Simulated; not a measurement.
# What a change does: single-point calculation on TiO$_{2}$

System: TiO$_{2}$ (P1, 6 atoms in the cell).
Method of run 1: DFT PBEsol, scalar-relativistic, plane waves, PAW, no spin polarisation.

The structure derives from an entry of the Crystallography Open Database. Text and figures count atoms from 1; the logs count them from 0 in places.

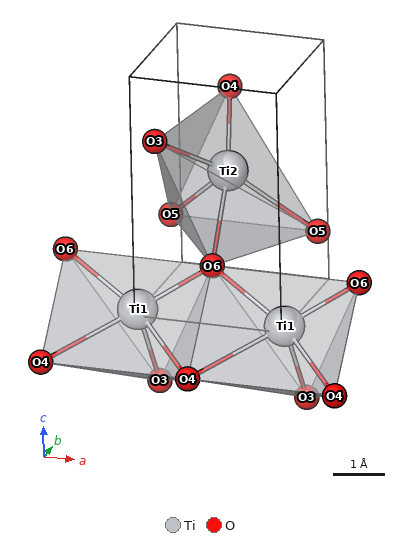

The structure as given in the input (polyhedral view of the cell of the calculation, set on other vectors, seen slightly off an axis; polyhedra are completed across the faces of the cell; atoms are numbered from 1 in the order of the input).

## The input, run 1
```yaml
crystal:
  lattice:
    - [4.9887937152, 0.2594401408, 0.132199454]
    - [0.2594401408, 4.7872948088, -0.1118908779]
    - [0.0846247985, -0.0716246755, 2.995580836]
  atoms:
    - { symbol: Ti, position: [-0.0110194142, 0.0707973342, -0.0019082208] }
    - { symbol: Ti, position: [0.4827720355, 0.5507623226, 0.4758226466] }
    - { symbol: O, position: [0.3272722136, 0.2737280422, 0.0726519739] }
    - { symbol: O, position: [0.1865034738, 0.7853799908, 0.4241724274] }
    - { symbol: O, position: [0.7147005191, 0.6327328794, 0.0530398354] }
    - { symbol: O, position: [0.7997711723, 0.1865994308, 0.4762213375] }
basis:
  ecutwfc: 420
kpoints:
  mp_grid: { grid: [6, 6, 10] }
hamiltonian:
  xc: pbesol
scf:
  occupations: { method: gaussian, width: 0.05 }
output:
  forces: true
  stress: true
  eigenvalues: true
```

Command:
```bash
dft run input.yaml --threads 1 --pin off --max-ram 2560MiB --backend cpu --events-out ev --progress --plain --runs-dir out
```

Hardware: 1 thread of Intel Xeon (Sapphire Rapids), 32 GiB of memory available, shared host.

## Output, shortened to warnings, some set-up lines, iterations and results (run 1)
```
Basis set: ecut = 420 eV, 1389 PW (Γ), exchange–correlation on 72×72×48 points (8 copies of the dense FFT grid, shifted against one another)
Symmetry: 1 space group operations
k-points: 184 of 360 (time reversal used)
Initial density: superposition of atomic densities (neutral atoms: chi_scale 0, normalization atom), corrected by the library's trained network
[...]
SCF iter   1: F=—  HF=-7197.568334 eV  |F-HF|=—  |Δ(HF+E_count)|=         —  Δρ=1.78e-2  dr2=1.92e-1  ethr=1.77e-3  ⟨swp⟩=4.6  Hψ=22230  notcnv=0
SCF iter   2: F=—  HF=-7197.542504 eV  |F-HF|=—  |Δ(HF+E_count)|=   2.58e-2  Δρ=1.05e-2  dr2=7.64e-2  ethr=4.00e-4  ⟨swp⟩=2.0  Hψ=9728  notcnv=0  defer=289
SCF iter   3: F=—  HF=-7197.530815 eV  |F-HF|=—  |Δ(HF+E_count)|=   1.17e-2  Δρ=3.05e-3  dr2=4.79e-3  ethr=1.59e-4  ⟨swp⟩=2.0  Hψ=8242  notcnv=0  defer=105
SCF iter   4: F=—  HF=-7197.530045 eV  |F-HF|=—  |Δ(HF+E_count)|=   7.70e-4  Δρ=8.98e-4  dr2=4.94e-4  ethr=9.98e-6  ⟨swp⟩=3.0  Hψ=10452  notcnv=0  defer=105
SCF iter   5: F=—  HF=-7197.530090 eV  |F-HF|=—  |Δ(HF+E_count)|=   4.49e-5  Δρ=5.82e-4  dr2=2.71e-4  ethr=1.03e-6  ⟨swp⟩=2.0  Hψ=7982  notcnv=0  defer=105
SCF iter   6: F=—  HF=-7197.530074 eV  |F-HF|=—  |Δ(HF+E_count)|=   1.59e-5  Δρ=1.47e-4  dr2=1.57e-5  ethr=5.66e-7  ⟨swp⟩=2.0  Hψ=7202  notcnv=0  defer=105
SCF iter   7: F=—  HF=-7197.530104 eV  |F-HF|=—  |Δ(HF+E_count)|=   2.95e-5  Δρ=1.00e-4  dr2=8.20e-6  ethr=3.27e-8  ⟨swp⟩=2.0  Hψ=7889  notcnv=0  defer=105
SCF iter   8: F=—  HF=-7197.530104 eV  |F-HF|=—  |Δ(HF+E_count)|=   6.02e-7  Δρ=3.60e-5  dr2=9.88e-7  ethr=1.71e-8  ⟨swp⟩=2.0  Hψ=7466  notcnv=0  defer=105
SCF iter   9: F=—  HF=-7197.530104 eV  |F-HF|=—  |Δ(HF+E_count)|=   4.52e-8  Δρ=1.27e-5  dr2=1.34e-7  ethr=2.06e-9  ⟨swp⟩=2.0  Hψ=7116  notcnv=0  defer=105
SCF iter  10: F=-7197.530104 eV  HF=-7197.530104 eV  |F-HF|=3.68e-8  |Δ(HF+E_count)|=   5.35e-8  Δρ=8.31e-6  dr2=6.05e-8  ethr=2.08e-10  ⟨swp⟩=6.4  Hψ=18718  notcnv=0
SCF 1 converged in 10 iterations: F = -7197.530104 eV  dr2 = 6.05e-8
SCF converged after 10 iterations
Free energy (F): -7197.530104 eV
Harris-Foulkes:  -7197.530104 eV  (|F-HF|=3.68e-8)
Internal energy: -7197.530104 eV  (E = F + TS)
E sigma→0 (E₀):  -7197.530104 eV
Fermi energy:    8.233327 eV
--- Per-component energies (eV) ---
  E_band       = -473.089142
  E_kinetic    = 1235.451883
  E_local      = -3432.755892  (includes V_loc(G=0)·N_el)
  E_nonlocal   = 202.702144
  E_hartree    = 1306.067847
  E_xc         = -483.498111
  E_vxc        = -615.144316  (∫ρ·V_xc dr)
  E_paw        = -2648.831848  (= ΣΔE_a)
  E_vpaw       = -475.491362  (= ΣTr[D̂ρ^β])
  E_aug_tail   = 0.009940  (compensation charges beyond the density's cutoff)
  E_ewald      = -3377.095988
  E_core_change = 0.419920  (= ΣΔE_core)
  E_smearing   = -0.000000  (= −TS)
  E_closure    = -0.000000  (closes the sum)
  Σ components = -7197.530104   (vs F -7197.530104, Δ=0.00e0)
--- Forces (eV/Å), atoms counted from 1 ---
  atom   1  Ti     3.98851063    -0.67165308    -0.82416969
  atom   2  Ti    -0.25589794    -2.13350051     0.46786428
  atom   3  O     -1.58853384     0.14564424    -0.65099137
  atom   4  O     -0.92050984     1.80099098     0.42268394
  atom   5  O     -0.72050344     1.03622118    -1.45861482
  atom   6  O     -0.50301035    -0.17757652     2.04321673
  max |Σ_I F_I| component: 1.26e-4 eV/Å
--- Stress (GPa, compression-positive) ---
      -16.368275     -10.673476      -9.892921
      -10.673476     -10.232788       0.425819
       -9.892921       0.425818      -4.603141
  P = ⅓ Tr σ = -10.4014 GPa (-104.014 kbar)
```

For run 2 the input was changed thus:
```diff
-    - [4.9887937152, 0.2594401408, 0.132199454]
-    - [0.2594401408, 4.7872948088, -0.1118908779]
-    - [0.0846247985, -0.0716246755, 2.995580836]
+    - [4.643944972, -0.2057038953, -0.1001740562]
+    - [-0.2057038953, 4.3678622502, 0.0246304112]
+    - [-0.0641243898, 0.0157666581, 3.0158787338]
-    - { symbol: Ti, position: [-0.0110194142, 0.0707973342, -0.0019082208] }
-    - { symbol: Ti, position: [0.4827720355, 0.5507623226, 0.4758226466] }
-    - { symbol: O, position: [0.3272722136, 0.2737280422, 0.0726519739] }
-    - { symbol: O, position: [0.1865034738, 0.7853799908, 0.4241724274] }
-    - { symbol: O, position: [0.7147005191, 0.6327328794, 0.0530398354] }
-    - { symbol: O, position: [0.7997711723, 0.1865994308, 0.4762213375] }
+    - { symbol: Ti, position: [0.0057200305, 0.0049115368, -0.0550433756] }
+    - { symbol: Ti, position: [0.4994441478, 0.5222839971, 0.4796469921] }
+    - { symbol: O, position: [0.3155667031, 0.2756820241, -0.0271853906] }
+    - { symbol: O, position: [0.21554405, 0.7991220146, 0.5232596979] }
+    - { symbol: O, position: [0.6742922808, 0.6974750706, 0.0077401953] }
+    - { symbol: O, position: [0.7894327878, 0.2005253568, 0.571581881] }
```

Predict how the results change.

With the same functional and potentials, run 2 lies 189.0 meV per atom lower. The gap on the mesh goes from 1.87 to 1.93 eV. The pressure goes from −10.40 to 11.20 GPa. The largest force goes from 4.128 to 1.770 eV/Å. The volume per atom goes from 11.87 to 10.17 Å³. The SCF takes 9 iterations against 10. The plane waves at Γ go from 1389 to 1177.

## Output, shortened to warnings, some set-up lines, iterations and results (run 2)
```
Basis set: ecut = 420 eV, 1177 PW (Γ), exchange–correlation on 64×60×48 points (8 copies of the dense FFT grid, shifted against one another)
Symmetry: 1 space group operations
k-points: 184 of 360 (time reversal used)
Initial density: superposition of atomic densities (neutral atoms: chi_scale 0, normalization atom), corrected by the library's trained network
[...]
SCF iter   1: F=—  HF=-7198.706565 eV  |F-HF|=—  |Δ(HF+E_count)|=         —  Δρ=1.99e-2  dr2=2.07e-1  ethr=1.77e-3  ⟨swp⟩=5.1  Hψ=22107  notcnv=0
SCF iter   2: F=—  HF=-7198.672816 eV  |F-HF|=—  |Δ(HF+E_count)|=   3.37e-2  Δρ=9.30e-3  dr2=4.61e-2  ethr=4.30e-4  ⟨swp⟩=2.1  Hψ=9773  notcnv=0  defer=209
SCF iter   3: F=—  HF=-7198.664724 eV  |F-HF|=—  |Δ(HF+E_count)|=   8.09e-3  Δρ=2.84e-3  dr2=3.42e-3  ethr=9.61e-5  ⟨swp⟩=2.0  Hψ=8413  notcnv=0  defer=25
SCF iter   4: F=—  HF=-7198.664234 eV  |F-HF|=—  |Δ(HF+E_count)|=   4.90e-4  Δρ=7.22e-4  dr2=2.24e-4  ethr=7.12e-6  ⟨swp⟩=2.0  Hψ=9997  notcnv=0  defer=25
SCF iter   5: F=—  HF=-7198.664289 eV  |F-HF|=—  |Δ(HF+E_count)|=   5.51e-5  Δρ=4.80e-4  dr2=1.15e-4  ethr=4.66e-7  ⟨swp⟩=2.0  Hψ=8229  notcnv=0  defer=25
SCF iter   6: F=—  HF=-7198.664273 eV  |F-HF|=—  |Δ(HF+E_count)|=   1.55e-5  Δρ=8.85e-5  dr2=4.51e-6  ethr=2.40e-7  ⟨swp⟩=2.0  Hψ=7700  notcnv=0  defer=25
SCF iter   7: F=—  HF=-7198.664183 eV  |F-HF|=—  |Δ(HF+E_count)|=   9.01e-5  Δρ=4.36e-5  dr2=1.19e-6  ethr=9.40e-9  ⟨swp⟩=2.0  Hψ=9461  notcnv=0  defer=25
SCF iter   8: F=—  HF=-7198.664184 eV  |F-HF|=—  |Δ(HF+E_count)|=   3.50e-7  Δρ=1.87e-5  dr2=1.90e-7  ethr=2.49e-9  ⟨swp⟩=2.0  Hψ=7458  notcnv=0  defer=25
SCF iter   9: F=-7198.664184 eV  HF=-7198.664184 eV  |F-HF|=1.86e-8  |Δ(HF+E_count)|=  1.31e-10  Δρ=8.07e-6  dr2=3.50e-8  ethr=2.08e-10  ⟨swp⟩=5.4  Hψ=20091  notcnv=0
SCF 1 converged in 9 iterations: F = -7198.664184 eV  dr2 = 3.50e-8
SCF converged after 9 iterations
Free energy (F): -7198.664184 eV
Harris-Foulkes:  -7198.664184 eV  (|F-HF|=1.86e-8)
Internal energy: -7198.664184 eV  (E = F + TS)
E sigma→0 (E₀):  -7198.664184 eV
Fermi energy:    10.382340 eV
--- Per-component energies (eV) ---
  E_band       = -374.144728
  E_kinetic    = 1251.064706
  E_local      = -3072.410307  (includes V_loc(G=0)·N_el)
  E_nonlocal   = 202.124472
  E_hartree    = 1171.974006
  E_xc         = -488.136986
  E_vxc        = -621.429232  (∫ρ·V_xc dr)
  E_paw        = -2650.578363  (= ΣΔE_a)
  E_vpaw       = -477.454418  (= ΣTr[D̂ρ^β])
  E_aug_tail   = 0.010117  (compensation charges beyond the density's cutoff)
  E_ewald      = -3613.131750
  E_core_change = 0.419920  (= ΣΔE_core)
  E_smearing   = -0.000000  (= −TS)
  E_closure    = -0.000000  (closes the sum)
  Σ components = -7198.664184   (vs F -7198.664184, Δ=0.00e0)
--- Forces (eV/Å), atoms counted from 1 ---
  atom   1  Ti     0.42221280    -0.98799406     0.37509518
  atom   2  Ti    -0.90736647    -0.99822144     0.36707254
  atom   3  O      0.42968384     1.22748542     1.20098612
  atom   4  O     -1.46948625    -0.16902660    -0.40756336
  atom   5  O      1.35183173     0.47664957    -0.01920701
  atom   6  O      0.17309756     0.45111602    -1.51640940
  max |Σ_I F_I| component: 2.68e-5 eV/Å
--- Stress (GPa, compression-positive) ---
       10.891670      16.622093       3.588306
       16.622092      16.126573      -3.938365
        3.588307      -3.938365       6.570723
  P = ⅓ Tr σ = 11.1963 GPa (111.963 kbar)
```

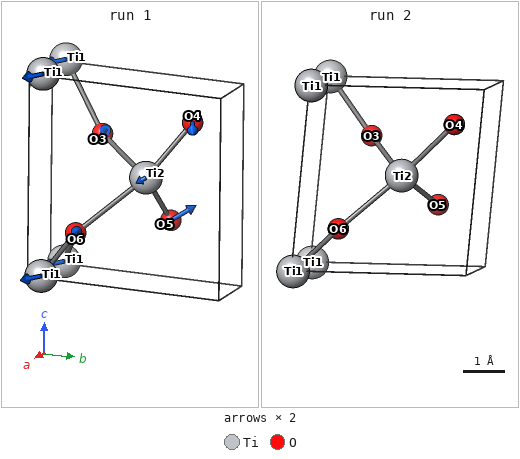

The two input geometries at one scale (ball-and-stick view of the cell of the calculation, set on other vectors, seen slightly off an axis). The blue arrows on the first give the shifts of the atoms relative to the cell, with their mean removed, magnified 2 times. The atom that moves furthest relative to the cell is O5 (0.38 Å). By element the largest moves are O 0.38 Å, Ti 0.35 Å. (The mean shift of all atoms is removed.) The volume changes by −14.4 %, with a 2.998 → 3.017 Å (+0.6 %), b 4.796 → 4.373 Å (−8.8 %), c 4.997 → 4.650 Å (−7.0 %), α 96.0° → 84.8°, β 93.1° → 87.5°, γ 92.6° → 89.3°. Among the contacts that change: Ti1–O6 1.711 → 2.382 Å, Ti1–O5 2.633 → 1.964 Å, Ti2–O3 2.420 → 2.002 Å, Ti1–O4 2.264 → 1.917 Å.

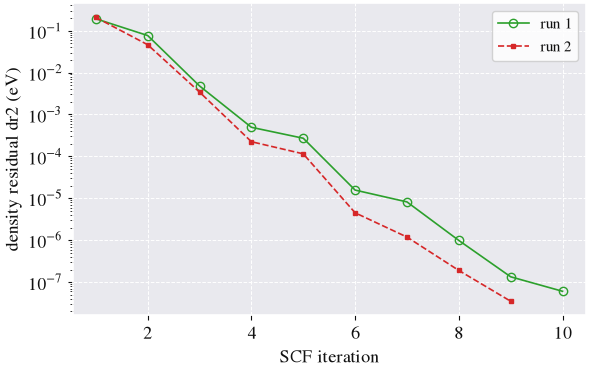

Convergence of the two runs: density residual dr2 against the SCF iteration. Run 1 takes 10 iterations in all, and run 2 takes 9.

## The two runs side by side

| quantity | run 1 | run 2 |
| --- | --- | --- |
| outcome | converged | converged |
| free energy per atom (eV) | −1199.5884 | −1199.7774 |
| gap on the mesh (eV) | 1.87 | 1.93 |
| pressure (GPa) | −10.40 | 11.20 |
| volume per atom (Å³) | 11.87 | 10.17 |
| largest force (eV/Å) | 4.128 | 1.770 |
| SCF iterations | 10 | 9 |
| irreducible k-points | 184 | 184 |
| plane waves at Γ | 1389 | 1177 |
| wall time (shared host) | 27 s | 21 s |
